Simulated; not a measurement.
**Co2Si: geometry relaxation (part 1 of 2)**

The run: geometry relaxation of Co2Si (Pnma, 12 atoms in the cell). Method and program: DFT PBE, scalar-relativistic, plane waves, PAW, spin-polarised.

The structure derives from an entry of the Crystallography Open Database. Figures and captions count atoms from 1; the log counts them from 0 in places.

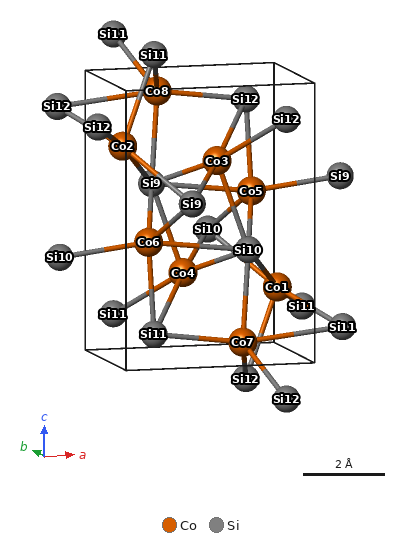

**Figure 1.** The starting structure (ball-and-stick view of the cell of the calculation, seen slightly off an axis; bonded neighbours outside the cell are drawn too; atoms are numbered from 1 in the order of the input).

### Summary

```csv
quantity,value
outcome,converged
space group (tolerance 0.01 Å),Pnma (62)
electrons treated,152
free energy,−43557.7998 eV
Fermi energy,17.551 eV
gap on the k-point mesh,none (metallic)
net moment of the cell,2.31 μB
integrated absolute moment,2.91 μB
pressure,−0.02 GPa
final volume,127.56 Å³
largest force (length of the vector) at the end,0.001 eV/Å
final cell,"a = 4.882 Å, b = 3.711 Å, c = 7.041 Å, α = 90.00°, β = 90.00°, γ = 90.00°"
hardware,"8 threads of AMD EPYC (Zen 5), 64 GiB of memory available, shared host"
wall time,20 s (CPU time 2.4 min)
peak memory,2.3 GiB
```

### The input
```yaml
crystal:
  lattice:
    - [4.8818357025, 0.0, 0.0]
    - [0.0, 3.7112894339, 0.0]
    - [0.0, 0.0, 7.040556557]
  atoms:
    - { symbol: Co, position: [0.9636699374, 0.75, 0.2174615607], spin: 0.45 }
    - { symbol: Co, position: [0.0363300626, 0.25, 0.7825384393], spin: 0.45 }
    - { symbol: Co, position: [0.5363300626, 0.25, 0.7174615607], spin: 0.45 }
    - { symbol: Co, position: [0.4636699374, 0.75, 0.2825384393], spin: 0.45 }
    - { symbol: Co, position: [0.8266083104, 0.75, 0.5647666964], spin: 0.26 }
    - { symbol: Co, position: [0.1733916896, 0.25, 0.4352333036], spin: 0.26 }
    - { symbol: Co, position: [0.6733916896, 0.25, 0.0647666964], spin: 0.26 }
    - { symbol: Co, position: [0.3266083104, 0.75, 0.9352333036], spin: 0.26 }
    - { symbol: Si, position: [0.2973663366, 0.75, 0.6056136806] }
    - { symbol: Si, position: [0.7026336634, 0.25, 0.3943863194] }
    - { symbol: Si, position: [0.2026336634, 0.25, 0.1056136806] }
    - { symbol: Si, position: [0.7973663366, 0.75, 0.8943863194] }
basis:
  ecutwfc: 420
  ecutrho_ratio: 4
kpoints:
  mp_grid: { grid: [8, 10, 6] }
hamiltonian:
  xc: pbe
scf:
  occupations: { method: gaussian, width: 0.05 }
  lower_state_search: "off"
output:
  forces: true
  stress: true
  eigenvalues: true
  populations: true
magnetization:
  spin_polarized: true
relax:
  f_tol: 0.001
  max_steps: 40
checkpoint:
  read: start.run
  write: ck
  compress: false
  write_wavefunctions: false
  write_every: 100000
```

Run as:
```bash
dft run input.yaml --threads 8 --pin off --max-ram 22528MiB --backend cpu --events-out ev --progress --plain --runs-dir out
```

### What the program printed
```
Warning: checkpoint.read: spin seed differs: saved 3e18a5a9f25f…, current 4ddc4bbde348…; the loaded state replaces the seed-built initial guess (but the starting_ns of a DFT+U solve that opens without the state's occupation matrices), so the run may converge into the producing seed's basin, or, where the symmetry group that follows from this deck's starting moments and starting_ns does not hold the saved magnetisation, lose that magnetisation at its first build. Where atoms have moved since the state was saved, this difference can also decide whether moments are moved with them. A self-consistent run of this deck without the state starts from its starting moments and, under a DFT+U term, its starting_ns
Engine: dft, x86_64-unknown-linux-gnu
Pseudopotentials: kind: paw
Pseudopotential: Co, paw, valence charge 17, recommended cutoff 420 eV (normal), Co.paw
Pseudopotential: Si, paw, valence charge 4, recommended cutoff 420 eV (normal), Si.paw
Functional definition: PBE
  parameter kappa = 0.804
  parameter beta = 0.06672455060314922
  exchange = pbe_x(kappa = kappa, mu = beta*pi^2/3)
  correlation = pbe_c(beta = beta)
Crystal: 12 atoms, lattice volume = 127.560 Å³
Basis set: ecut = 420 eV, 2491 PW (Γ), exchange–correlation on 72×50×96 points (8 copies of the dense FFT grid, shifted against one another)
Bands: 93, of which v1, the nominal top of the filled ones, is band 76 counted from 1 (75 counted from 0)
Symmetry: 8 space group operations
Space group: Pnma (ITA 62), of the structure as read, at distance tolerance 5.0e-5 Å
Magnetic group: BNS 62.441 (UNI 539), of the structure as read, at distance tolerance 5.0e-5 Å
k-points: 120 of 480
Non-local potential: Co, projectors of the file, l = 0: 3, l = 1: 2, l = 2: 3, l = 3: 1
Non-local potential: Si, projectors of the file, l = 0: 2, l = 1: 2, l = 2: 2
PAW form: soft (Blöchl's): semilocal exchange-correlation on the pseudo side does not see the compensation charge
PAW one-centre angular grid: Co, 590 points (default); XC on 64 Gauss nodes
PAW one-centre angular grid: Si, 110 points (default); XC on 64 Gauss nodes
Initial density: read from a saved state, or passed on in memory by an earlier SCF of this step, an earlier step, the calling program or the single point that the run made first
Stability of the state it starts from, as read at its close in the collinear treatment: not read negative (Ritz values of 1 − χ₀K, real part plus size of imaginary part, from 0.35 to 0.96, by its mixing steps under the symmetry group of the SCF that read it); its run was given moments
Starting moments: Σ|m| = 2.84 μB on 8 of 12 sites; this step starts from the density that it was given
Initial wavefunctions: pseudopotential atomic-orbital guess
Functional: x = pbe(κ = 0.804, μ = 0.2195149727645171), c = pbe(β = 0.06672455060314922)
iter 1 solved again at ethr=2.62e-7 eV; its pass at ethr=3.10e-3 eV (dr2=3.98e-4 eV) is discarded
SCF iter   1: F=—  HF=-43557.799819 eV  |F-HF|=—  |Δ(HF+E_count)|=         —  Δρ=1.09e-6 (↑1.09e-6 ↓9.76e-7)  dr2=3.04e-9  dr2_m=6.52e-12  M=2.305 μB ∫|m|=2.910 μB  β_m=0.30  ethr=2.62e-7  ⟨swp⟩=3.0  Hψ=133009  notcnv=0
eigensolver tolerance schedule: the retry pair's looser diagonalisation over-reported the residual by 131155.88 of it (diagonalisation noise at an unbounded share of the residual, at the tolerance the schedule requests for it); recorded, not acted on — ethr = c·dr2/N_el stays at c = 1.0e-1
preconditioner: auto → Kerker (q_TF=auto, 2.809 Å⁻¹)  [metal: Δε(μ)=0.003 eV  Ē_g=6.319 eV  σ=0.050 eV  W_gap=0.03  n_scr=52 (ndim 8)  ℏωp=30.8 eV  f_vac=0.000  D(μ)=9.31/eV (n_scr^D=104)]
spin=Collinear: Kerker preconditioning applied to the charge; magnetization (m = ρ↑ − ρ↓) channel mixes plain (no charge-response kernel on spin).
SCF iter   2: F=—  HF=-43557.799802 eV  |F-HF|=—  |Δ(HF+E_count)|=   1.64e-5  Δρ=1.05e-6 (↑1.05e-6 ↓1.03e-6)  dr2=3.29e-9  dr2_m=1.89e-12  M=2.305 μB ∫|m|=2.910 μB  β_m=0.30  ethr=2.00e-12  ⟨swp⟩=7.6  Hψ=96483  notcnv=0
SCF iter   3: F=-43557.799802 eV  HF=-43557.799802 eV  |F-HF|=6.55e-10  |Δ(HF+E_count)|=  3.49e-10  Δρ=4.98e-7 (↑4.98e-7 ↓4.81e-7)  dr2=7.04e-10  dr2_m=6.39e-13  M=2.305 μB ∫|m|=2.910 μB  ethr=2.00e-12  ⟨swp⟩=1.0  Hψ=45676  notcnv=0
SCF 1 converged in 3 iterations: F = -43557.799802 eV  dr2 = 7.04e-10
  greatest PAW one-centre occupation: 1.000 electrons in one spin orbital (limit 2), on the Co atom at site 1 (counted from 0), in its partial waves of l = 1
relax step   1: F+E_penalty+E_count = -43557.79980234 eV  Δ(F+E_penalty+E_count) = +0.000e0 eV  max|allowed force component| = 1.630e-3 eV/Å  Δτ_max = 0.0000 Å  (3 SCF iters, dr2 threshold 1.00e-7 eV, accepted)
Initial density: handed on by an earlier stage of this run
Initial wavefunctions: those handed on with the density
iter 1 solved again at ethr=1.00e-12 eV; its pass at ethr=3.10e-3 eV (dr2=7.07e-10 eV) is discarded
SCF iter   1: F=—  HF=-43557.799802 eV  |F-HF|=—  |Δ(HF+E_count)|=         —  Δρ=4.95e-7 (↑4.95e-7 ↓4.78e-7)  dr2=6.98e-10  dr2_m=6.52e-13  M=2.305 μB ∫|m|=2.910 μB  β_m=0.30  ethr=1.00e-12  ⟨swp⟩=2.8  Hψ=70894  notcnv=0
spin=Collinear: Kerker preconditioning applied to the charge; magnetization (m = ρ↑ − ρ↓) channel mixes plain (no charge-response kernel on spin).
SCF iter   2: F=-43557.799802 eV  HF=-43557.799802 eV  |F-HF|=2.62e-10  |Δ(HF+E_count)|=  8.73e-11  Δρ=3.05e-7 (↑2.73e-7 ↓3.05e-7)  dr2=3.17e-10  dr2_m=4.77e-13  M=2.305 μB ∫|m|=2.910 μB  ethr=1.00e-12  ⟨swp⟩=3.0  Hψ=57713  notcnv=0
SCF 2 converged in 2 iterations: F = -43557.799802 eV  dr2 = 3.17e-10
  greatest PAW one-centre occupation: 1.000 electrons in one spin orbital (limit 2), on the Co atom at site 3 (counted from 0), in its partial waves of l = 1
relax step   2: F+E_penalty+E_count = -43557.79980234 eV  Δ(F+E_penalty+E_count) = -3.056e-10 eV  max|allowed force component| = 1.630e-3 eV/Å  Δτ_max = 0.0000 Å  (2 SCF iters, accepted)
iter 1 solved again at ethr=1.59e-10 eV; its pass at ethr=3.10e-3 eV (dr2=2.42e-7 eV) is discarded
SCF iter   1: F=—  HF=-43557.799803 eV  |F-HF|=—  |Δ(HF+E_count)|=         —  Δρ=1.22e-5 (↑6.86e-6 ↓1.22e-5)  dr2=2.11e-7  dr2_m=1.79e-8  M=2.305 μB ∫|m|=2.910 μB  β_m=0.30  ethr=1.59e-10  ⟨swp⟩=3.0  Hψ=80909  notcnv=0
spin=Collinear: Kerker preconditioning applied to the charge; magnetization (m = ρ↑ − ρ↓) channel mixes plain (no charge-response kernel on spin).
SCF iter   2: F=—  HF=-43557.799803 eV  |F-HF|=—  |Δ(HF+E_count)|=   1.21e-8  Δρ=8.66e-6 (↑5.49e-6 ↓8.66e-6)  dr2=1.25e-7  dr2_m=9.48e-9  M=2.305 μB ∫|m|=2.910 μB  β_m=0.65  ethr=1.39e-10  ⟨swp⟩=1.0  Hψ=20029  notcnv=0
SCF iter   3: F=—  HF=-43557.799803 eV  |F-HF|=—  |Δ(HF+E_count)|=   4.39e-8  Δρ=2.02e-5 (↑1.64e-5 ↓2.02e-5)  dr2=1.39e-6  dr2_m=4.87e-9  M=2.305 μB ∫|m|=2.910 μB  β_m=0.41  ethr=8.20e-11  ⟨swp⟩=2.0  Hψ=30639  notcnv=0  recentre
SCF iter   4: F=—  HF=-43557.799803 eV  |F-HF|=—  |Δ(HF+E_count)|=   6.45e-8  Δρ=3.25e-6 (↑3.25e-6 ↓3.07e-6)  dr2=3.82e-8  dr2_m=2.70e-10  M=2.305 μB ∫|m|=2.910 μB  β_m=0.36  ethr=8.20e-11  ⟨swp⟩=2.0  Hψ=28833  notcnv=0
SCF iter   5: F=—  HF=-43557.799803 eV  |F-HF|=—  |Δ(HF+E_count)|=   3.10e-9  Δρ=1.21e-6 (↑9.56e-7 ↓1.21e-6)  dr2=2.26e-9  dr2_m=4.12e-10  M=2.305 μB ∫|m|=2.910 μB  β_m=0.52  ethr=2.51e-11  ⟨swp⟩=1.7  Hψ=24081  notcnv=0
SCF iter   6: F=-43557.799803 eV  HF=-43557.799803 eV  |F-HF|=9.46e-11  |Δ(HF+E_count)|=  4.80e-10  Δρ=5.98e-7 (↑2.36e-7 ↓5.98e-7)  dr2=2.11e-10  dr2_m=1.49e-10  M=2.305 μB ∫|m|=2.910 μB  ethr=1.00e-12  ⟨swp⟩=5.9  Hψ=75594  notcnv=0
SCF 3 converged in 6 iterations: F = -43557.799803 eV  dr2 = 2.11e-10
relax step   3: F+E_penalty+E_count = -43557.79980334 eV  Δ(F+E_penalty+E_count) = -1.003e-6 eV  max|allowed force component| = 9.863e-4 eV/Å  Δτ_max = 0.0001 Å  (6 SCF iters, accepted)
```

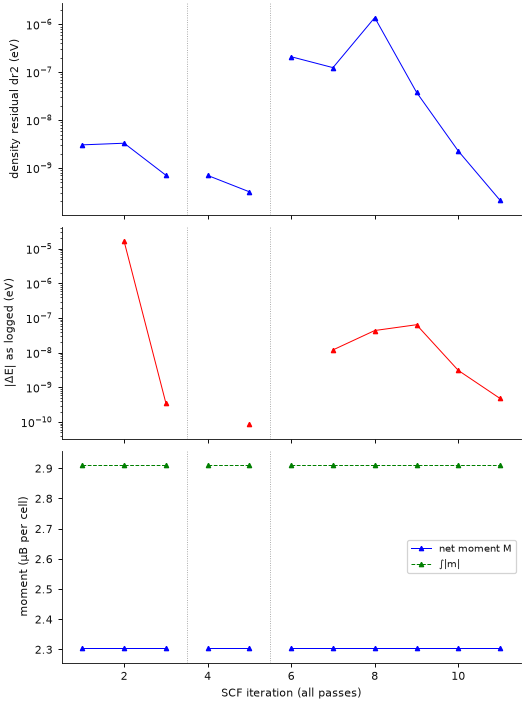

**Figure 2.** Convergence of the self-consistent field: density residual dr2, size of the energy change and magnetic moment against the SCF iteration. The dotted lines part the SCF passes of the relaxation: geometry steps, rejected trials and re-solves on a re-selected basis. The passes take 3, 2 and 6 iterations. The net moment stays at 2.3 μB per cell.

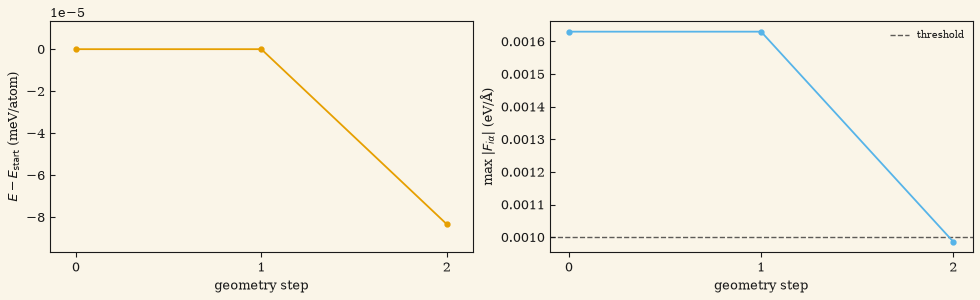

**Figure 3.** Progress of the relaxation, step by step (the first geometry is step 0 here and step 1 in the log). The energy falls by next to nothing (0.0 meV per atom) in 2 geometry steps. Largest force component: 0.0016 eV/Å at the start, 0.00099 eV/Å at the end. The atoms keep their places (all moves are under 0.005 Å). The lattice vectors keep their values. The space group stays Pnma (No. 62).

```
SCF converged after 6 iterations
Magnetization: 2.3050 μB (77.1525 up, 74.8475 down)
Absolute magnetization: 2.9112 μB (∫|ρ↑−ρ↓|, with the PAW one-centre terms)
Spin contamination: 0.0480 ħ² per cell (⟨S²⟩ above its minimum at these occupations)
Per-site moments (μB) at R_I (Å): [(0.4108452686939245, 0.9607372787711714), (0.4108452686939244, 0.9607372787711718), (0.4108452686939246, 0.960737278771172), (0.410845268693924, 0.9607372787711714), (0.23589902534929613, 0.9450364543226136), (0.23589902534929616, 0.9450364543226135), (0.23589902534929602, 0.9450364543226131), (0.23589902534929535, 0.9450364543226131), (-0.020957481084431438, 0.9450364543226135), (-0.020957481084431226, 0.9450364543226136), (-0.020957481084431434, 0.9450364543226131), (-0.02095748108443116, 0.9450364543226131)]
Free energy (F): -43557.799803 eV
Harris-Foulkes:  -43557.799803 eV  (|F-HF|=9.46e-11)
Internal energy: -43557.788162 eV  (E = F + TS)
E sigma→0 (E₀):  -43557.793983 eV
Entropy (-TS):   -0.011641 eV (-0.970 meV/atom)
Fermi energy:    17.551288 eV
--- Per-component energies (eV) ---
  E_band       = -1897.643988
  E_kinetic    = 3833.606339
  E_local      = -26113.635662  (includes V_loc(G=0)·N_el)
  E_nonlocal   = 3743.465582
  E_hartree    = 11213.884047
  E_xc         = -1507.522875
  E_vxc        = -1848.791003  (∫ρ·V_xc dr)
  E_paw        = -14182.970844  (= ΣΔE_a)
  E_vpaw       = -3940.057005  (= ΣTr[D̂ρ^β])
  E_aug_tail   = 0.000806  (compensation charges beyond the density's cutoff)
  E_ewald      = -20544.615556
  E_smearing   = -0.011641  (= −TS)
  E_closure    = -0.000000  (closes the sum)
  Σ components = -43557.799803   (vs F -43557.799803, Δ=0.00e0)
--- Forces (eV/Å), atoms counted from 1 ---
  atom   1  Co     0.00017937     0.00000000     0.00081139
  atom   2  Co    -0.00017937    -0.00000000    -0.00081139
  atom   3  Co    -0.00017937    -0.00000000     0.00081139
  atom   4  Co     0.00017937     0.00000000    -0.00081139
  atom   5  Co    -0.00098633    -0.00000000     0.00078933
  atom   6  Co     0.00098633     0.00000000    -0.00078933
  atom   7  Co     0.00098633     0.00000000     0.00078933
  atom   8  Co    -0.00098633    -0.00000000    -0.00078933
  atom   9  Si    -0.00002189    -0.00000000     0.00051901
  atom  10  Si     0.00002189     0.00000000    -0.00051901
  atom  11  Si     0.00002189     0.00000000     0.00051901
  atom  12  Si    -0.00002189    -0.00000000    -0.00051901
  max |Σ_I F_I| component: 0.00e0 eV/Å
```
